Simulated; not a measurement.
Molecular dynamics of SnBH$_{4}$SOF (part 1 of 2)

- system: SnBH$_{4}$SOF, SMILES OB(F)[S][SnH3]
- method: RKS BLYP-d3bjatm/def2-SVP

The geometry comes from this level: PBE0-D4/def2-TZVP. Figures and captions count atoms from 1; the log counts them from 0 in places.

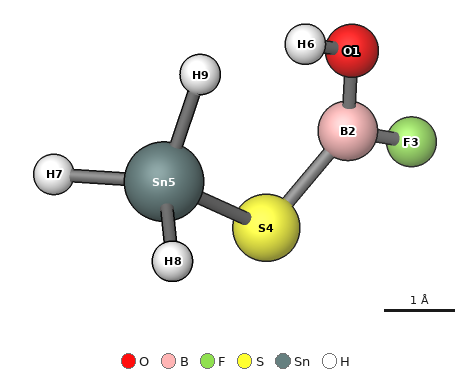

*The structure as given in the input (ball-and-stick view, seen at a tilt; atoms are numbered from 1 in the order of the input). Sticks mark near contacts.*

Bond lengths as drawn: B–F 1.33 Å, B–O 1.35 Å, B–S 1.83 Å, H–O 0.96 Å, H–Sn 1.70 to 1.72 Å and S–Sn 2.40 Å.

**Key numbers**

- outcome: finished
- mean temperature over the second half: 1023 K
- trajectory: 20 steps, 10 fs
- ensemble: nvt_nose_hoover
- temperature in the input: 1500 K
- time step: 0.5 fs
- potential energy (last step): −22165.3799 eV
- mean-field energy (last step): −22164.9093 eV
- dispersion energy (last step): −0.4706 eV
- SCF solution under orbital rotations (last step): stable
- largest force (length of the vector) (last step): 2.647 eV/Å
- dipole moment (last step): 2.60 D
- hardware: 4 threads of Arm Neoverse V2, 23 GiB of memory available, shared host
- wall time: 22 s (CPU time 79 s)
- peak memory: 0.45 GiB

**Remarks**

So short a trajectory is not equilibrated. The temperature stays far from the 1500 K of the thermostat over the second half: the run isn't equilibrated.

**The input**
```yaml
crystal:
  periodic: [false, false, false]
  atoms:
    - {symbol: O, position_ang: [1.897515, 0.380006, 0.518027]}
    - {symbol: B, position_ang: [1.665059, -0.504353, -0.472224]}
    - {symbol: F, position_ang: [2.732843, -1.056452, -1.034492]}
    - {symbol: S, position_ang: [0.069118, -1.064256, -1.164537]}
    - {symbol: Sn, position_ang: [-1.584153, 0.149090, 0.088351]}
    - {symbol: H, position_ang: [1.111386, 0.767316, 0.913922]}
    - {symbol: H, position_ang: [-2.467698, 1.126706, -0.986432]}
    - {symbol: H, position_ang: [-2.580299, -0.970553, 0.891542]}
    - {symbol: H, position_ang: [-0.755270, 1.126197, 1.228642]}
basis:
  gaussian: {orbitals: def2-SVP}
hamiltonian: {xc: {name: BLYP}, dispersion: d3bjatm}
md: {timestep: 0.5 fs, n_steps: 20, ensemble: nvt_nose_hoover, temperature: 1500, initial_velocities: maxwell_boltzmann, seed: 66}
```

Command:
```bash
dft run in.yaml --threads 4 --pin off --events-out ev --progress --plain --max-ram 10444MiB
```

**What the program printed**
```
Functional definition: BLYP
  name "BLYP"
  cite "Becke, Phys. Rev. A 38, 3098 (1988) doi:10.1103/PhysRevA.38.3098"
  cite "Lee, Yang & Parr, Phys. Rev. B 37, 785 (1988) doi:10.1103/PhysRevB.37.785"
  parameter beta = 0.0042
  parameter a = 0.04918
  parameter b = 0.132
  parameter c = 0.2533
  parameter d = 0.349
  exchange = b88_x(beta = beta)
  correlation = lyp_c(a = a, b = b, c = c, d = d)
1173 factors; their error is unknown
mean field evaluation 1: about -22159.0361 eV, gradient 6.0e1 eV
mean field evaluation 2: about -22135.1889 eV, gradient 1.2e2 eV
mean field evaluation 4: about -22165.2938 eV, gradient 1.0e1 eV
mean field evaluation 8: about -22165.5053 eV, gradient 2.3e-1 eV
mean field evaluation 16: about -22165.4641 eV, gradient 1.5e-4 eV
mean field -22165.46408660 eV, -814.5657808912 hartree, gradient 2.4e-5 eV, S^2 0.000000; 0 other end points of the search recorded, 0 dependent functions left out
the calculation of the forces begins
reference -22165.46444714 eV, -814.5657941411 hartree; 32, 32 occupied and 74, 74 virtual orbitals, 1173 factors
md step     0: t =     0.00 fs  T =  1500.0 K  F+E_penalty+E_count = -22165.95058941 eV  E_kin = 1.357230 eV  conserved = -22164.59335942 eV  (28 SCF iters)
these checks for a lower state are left out or cut short: starts, cluster_reference, orbital_swaps, neighbouring_geometries, increment
1173 factors; their error is unknown
mean field -22165.43995714 eV, -814.5648941499 hartree, gradient 2.5e-5 eV, S^2 0.000000; 0 other end points of the search recorded, 0 dependent functions left out
[... from here on the field's lines of each further geometry are left out, up to the last ...]
md step     1: t =     0.50 fs  T =  1473.3 K  F+E_penalty+E_count = -22165.92592972 eV  E_kin = 1.333070 eV  conserved = -22164.59286002 eV  (28 SCF iters, 3 dispersion substeps)
md step     2: t =     1.00 fs  T =  1438.9 K  F+E_penalty+E_count = -22165.89439282 eV  E_kin = 1.301983 eV  conserved = -22164.59241125 eV  (27 SCF iters, 3 dispersion substeps)
md step     3: t =     1.50 fs  T =  1404.0 K  F+E_penalty+E_count = -22165.86254131 eV  E_kin = 1.270324 eV  conserved = -22164.59222322 eV  (28 SCF iters, 3 dispersion substeps)
md step     4: t =     2.00 fs  T =  1371.4 K  F+E_penalty+E_count = -22165.83319470 eV  E_kin = 1.240884 eV  conserved = -22164.59232410 eV  (28 SCF iters, 3 dispersion substeps)
md step     5: t =     2.50 fs  T =  1340.0 K  F+E_penalty+E_count = -22165.80501712 eV  E_kin = 1.212494 eV  conserved = -22164.59254896 eV  (27 SCF iters, 3 dispersion substeps)
md step     6: t =     3.00 fs  T =  1306.6 K  F+E_penalty+E_count = -22165.77488302 eV  E_kin = 1.182236 eV  conserved = -22164.59269258 eV  (28 SCF iters, 3 dispersion substeps)
md step     7: t =     3.50 fs  T =  1269.1 K  F+E_penalty+E_count = -22165.74087089 eV  E_kin = 1.148282 eV  conserved = -22164.59265963 eV  (28 SCF iters, 3 dispersion substeps)
md step     8: t =     4.00 fs  T =  1228.3 K  F+E_penalty+E_count = -22165.70372618 eV  E_kin = 1.111346 eV  conserved = -22164.59248504 eV  (28 SCF iters, 3 dispersion substeps)
md step     9: t =     4.50 fs  T =  1187.3 K  F+E_penalty+E_count = -22165.66638007 eV  E_kin = 1.074259 eV  conserved = -22164.59226893 eV  (28 SCF iters, 3 dispersion substeps)
md step    10: t =     5.00 fs  T =  1150.0 K  F+E_penalty+E_count = -22165.63242293 eV  E_kin = 1.040515 eV  conserved = -22164.59210851 eV  (28 SCF iters, 3 dispersion substeps)
md step    11: t =     5.50 fs  T =  1119.3 K  F+E_penalty+E_count = -22165.60455360 eV  E_kin = 1.012748 eV  conserved = -22164.59206830 eV  (28 SCF iters, 3 dispersion substeps)
md step    12: t =     6.00 fs  T =  1096.0 K  F+E_penalty+E_count = -22165.58352900 eV  E_kin = 0.991694 eV  conserved = -22164.59217237 eV  (28 SCF iters, 3 dispersion substeps)
md step    13: t =     6.50 fs  T =  1078.4 K  F+E_penalty+E_count = -22165.56775934 eV  E_kin = 0.975775 eV  conserved = -22164.59240710 eV  (28 SCF iters, 3 dispersion substeps)
md step    14: t =     7.00 fs  T =  1062.5 K  F+E_penalty+E_count = -22165.55356932 eV  E_kin = 0.961379 eV  conserved = -22164.59271180 eV  (28 SCF iters, 3 dispersion substeps)
md step    15: t =     7.50 fs  T =  1043.2 K  F+E_penalty+E_count = -22165.53621868 eV  E_kin = 0.943874 eV  conserved = -22164.59297591 eV  (27 SCF iters, 3 dispersion substeps)
md step    16: t =     8.00 fs  T =  1016.1 K  F+E_penalty+E_count = -22165.51169987 eV  E_kin = 0.919397 eV  conserved = -22164.59305688 eV  (27 SCF iters, 3 dispersion substeps)
md step    17: t =     8.50 fs  T =   980.3 K  F+E_penalty+E_count = -22165.47894296 eV  E_kin = 0.886981 eV  conserved = -22164.59284967 eV  (27 SCF iters, 3 dispersion substeps)
md step    18: t =     9.00 fs  T =   939.4 K  F+E_penalty+E_count = -22165.44130823 eV  E_kin = 0.849943 eV  conserved = -22164.59239558 eV  (27 SCF iters, 3 dispersion substeps)
md step    19: t =     9.50 fs  T =   900.8 K  F+E_penalty+E_count = -22165.40580306 eV  E_kin = 0.815058 eV  conserved = -22164.59192799 eV  (27 SCF iters, 3 dispersion substeps)
the calculation of the forces begins
reference -22164.90930948 eV, -814.5453932083 hartree; 32, 32 occupied and 74, 74 virtual orbitals, 1173 factors
1173 factors; their error is unknown
mean field evaluation 160: about -22164.9089 eV, gradient 2.3e-5 eV
mean field -22164.90894089 eV, -814.5453796627 hartree, gradient 2.3e-5 eV, S^2 0.000000; 1 other end points of the search recorded, 0 dependent functions left out
the calculation of the forces begins
reference -22164.90930948 eV, -814.5453932083 hartree; 32, 32 occupied and 74, 74 virtual orbitals, 1173 factors
md step    20: t =    10.00 fs  T =   872.1 K  F+E_penalty+E_count = -22165.37950673 eV  E_kin = 0.789113 eV  conserved = -22164.59174057 eV  (30 SCF iters, 3 dispersion substeps)
```

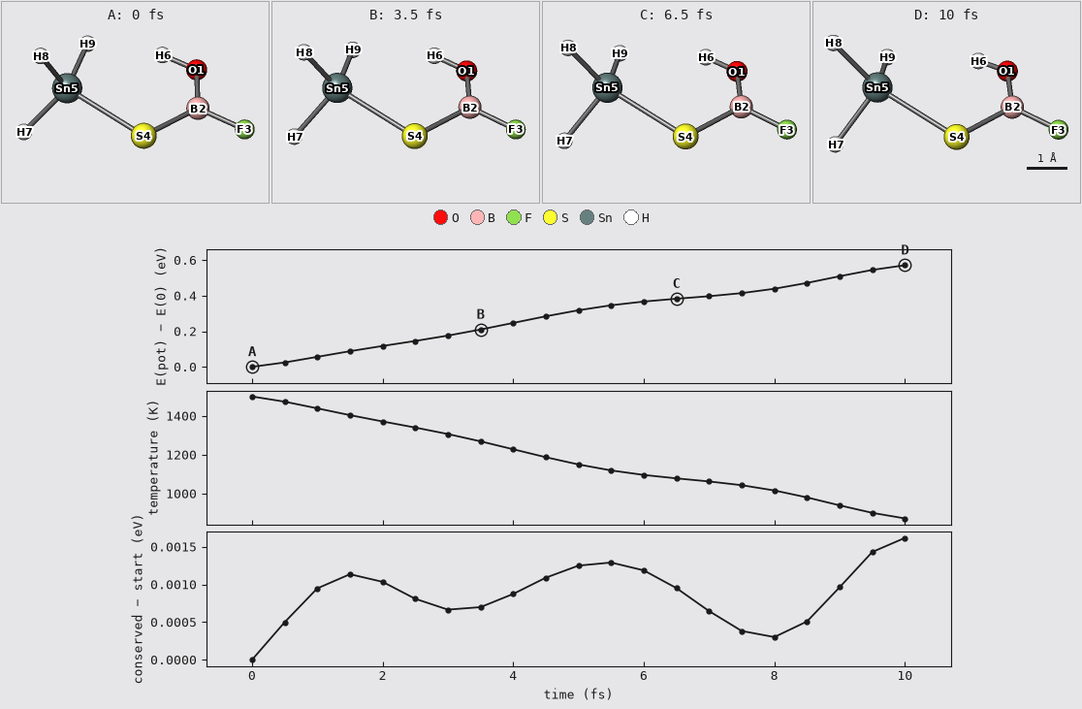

*Frames of the molecular dynamics (ball-and-stick, seen at a tilt) above the curves, on which the letters mark them.*

The trajectory kept here has 21 frames over 10 fs. The temperature starts at 1500 K, ranges from 872 to 1500 K and averages 1023 K over the second half. The potential energy ends 0.571 eV above its first value. The conserved quantity stays within 0.0016 eV. After an unweighted best fit of the last frame on the first, the root-mean-square displacement is 0.27 Å.

```
Total energy: -22165.37987533 eV, -814.5626861842 hartree
Atom 0 at     1.879663     0.341687     0.497934 Å, force     2.488003    -0.585177     0.689831 eV/Å
Atom 1 at     1.731139    -0.572697    -0.446675 Å, force    -1.096943     0.396824    -0.715059 eV/Å
Atom 2 at     2.791970    -1.089358    -1.047268 Å, force     0.674114    -0.460923     0.005775 eV/Å
Atom 3 at     0.124035    -1.017055    -1.206155 Å, force    -0.464895    -0.709157    -0.111131 eV/Å
Atom 4 at    -1.608539     0.145739     0.105555 Å, force    -1.144176     1.342808    -0.052896 eV/Å
Atom 5 at     1.315847     1.027399     0.788624 Å, force    -1.611388     1.095521     0.406880 eV/Å
Atom 6 at    -2.587555     0.700955    -1.306780 Å, force     0.358720    -0.127974     0.585541 eV/Å
Atom 7 at    -2.924932    -0.470043     1.221351 Å, force     0.975688    -0.100031    -0.419980 eV/Å
Atom 8 at    -0.909749     1.646144     0.927766 Å, force    -0.179123    -0.851891    -0.388961 eV/Å
Dipole moment:    -0.325081     0.244483     0.357844 e Å
```

**Trajectory as extended XYZ (Å, eV, eV/Å), 21 frames, from step=0 to step=20**
```
9
Properties=species:S:1:pos:R:3:forces:R:3 step=0 time_fs=0.0 energy=-22165.95059 temperature=1500.0
O     1.8975    0.3800    0.5180    0.6171   0.0858   0.1204
B     1.6651   -0.5044   -0.4722   -0.0823   0.0695   0.0752
F     2.7328   -1.0565   -1.0345    0.5621  -0.3120  -0.3204
S     0.0691   -1.0643   -1.1645    0.0589  -0.5528  -0.6048
Sn   -1.5842    0.1491    0.0884   -0.3058   0.1780   0.1792
H     1.1114    0.7673    0.9139   -0.5927   0.3179   0.3268
H    -2.4677    1.1267   -0.9864   -0.2082   0.2324  -0.2183
H    -2.5803   -0.9706    0.8915   -0.2338  -0.2298   0.1954
H    -0.7553    1.1262    1.2286    0.1847   0.2109   0.2465
9
Properties=species:S:1:pos:R:3:forces:R:3 step=1 time_fs=0.5 energy=-22165.92593 temperature=1473.3
O     1.8950    0.3757    0.5143    1.1492   0.1165   0.2079
B     1.6711   -0.5061   -0.4681   -0.3396  -0.1027  -0.1817
F     2.7347   -1.0575   -1.0348    0.6395  -0.3409  -0.3195
S     0.0719   -1.0615   -1.1664    0.0597  -0.5500  -0.5561
Sn   -1.5853    0.1489    0.0893   -0.3002   0.1730  -0.0182
H     1.1311    0.7847    0.9092   -0.9899   0.4878   0.4862
H    -2.4728    1.1025   -1.0016   -0.2159   0.2496  -0.2408
H    -2.5961   -0.9360    0.9025   -0.2832  -0.3438   0.2636
H    -0.7716    1.1443    1.2047    0.2803   0.3105   0.3585
9
Properties=species:S:1:pos:R:3:forces:R:3 step=2 time_fs=1.0 energy=-22165.89439 temperature=1438.9
O     1.8926    0.3714    0.5106    1.5166   0.2179   0.3818
B     1.6771   -0.5078   -0.4641   -0.5887  -0.2809  -0.4451
F     2.7367   -1.0586   -1.0351    0.7129  -0.3698  -0.3186
S     0.0747   -1.0588   -1.1683    0.0572  -0.5480  -0.5082
Sn   -1.5864    0.1486    0.0903   -0.3070   0.1622  -0.2070
H     1.1485    0.8032    0.9056   -1.2229   0.5951   0.5681
H    -2.4785    1.0789   -1.0174   -0.2137   0.2551  -0.2504
H    -2.6125   -0.9023    0.9141   -0.3213  -0.4371   0.3229
H    -0.7872    1.1632    1.1816    0.3669   0.4055   0.4566
9
Properties=species:S:1:pos:R:3:forces:R:3 step=3 time_fs=1.5 energy=-22165.86254 temperature=1404.0
O     1.8905    0.3671    0.5070    1.6771   0.4330   0.6672
B     1.6830   -0.5096   -0.4602   -0.8262  -0.4620  -0.7116
F     2.7387   -1.0598   -1.0355    0.7815  -0.3984  -0.3180
S     0.0775   -1.0561   -1.1702    0.0504  -0.5473  -0.4617
Sn   -1.5875    0.1484    0.0912   -0.3271   0.1475  -0.3788
H     1.1629    0.8231    0.9034   -1.2515   0.5944   0.5444
H    -2.4846    1.0560   -1.0338   -0.2013   0.2495  -0.2459
H    -2.6297   -0.8697    0.9264   -0.3430  -0.5062   0.3693
H    -0.8020    1.1831    1.1595    0.4400   0.4895   0.5351
9
Properties=species:S:1:pos:R:3:forces:R:3 step=4 time_fs=2.0 energy=-22165.83319 temperature=1371.4
O     1.8886    0.3629    0.5035    1.6378   0.7787   1.0622
B     1.6886   -0.5115   -0.4564   -1.0487  -0.6423  -0.9764
F     2.7408   -1.0610   -1.0359    0.8447  -0.4266  -0.3176
S     0.0803   -1.0534   -1.1722    0.0389  -0.5479  -0.4172
Sn   -1.5886    0.1482    0.0921   -0.3602   0.1330  -0.5253
H     1.1744    0.8444    0.9025   -1.0849   0.4645   0.4125
H    -2.4913    1.0336   -1.0508   -0.1791   0.2341  -0.2272
H    -2.6477   -0.8382    0.9396   -0.3445  -0.5494   0.3996
H    -0.8157    1.2041    1.1388    0.4959   0.5559   0.5894
```
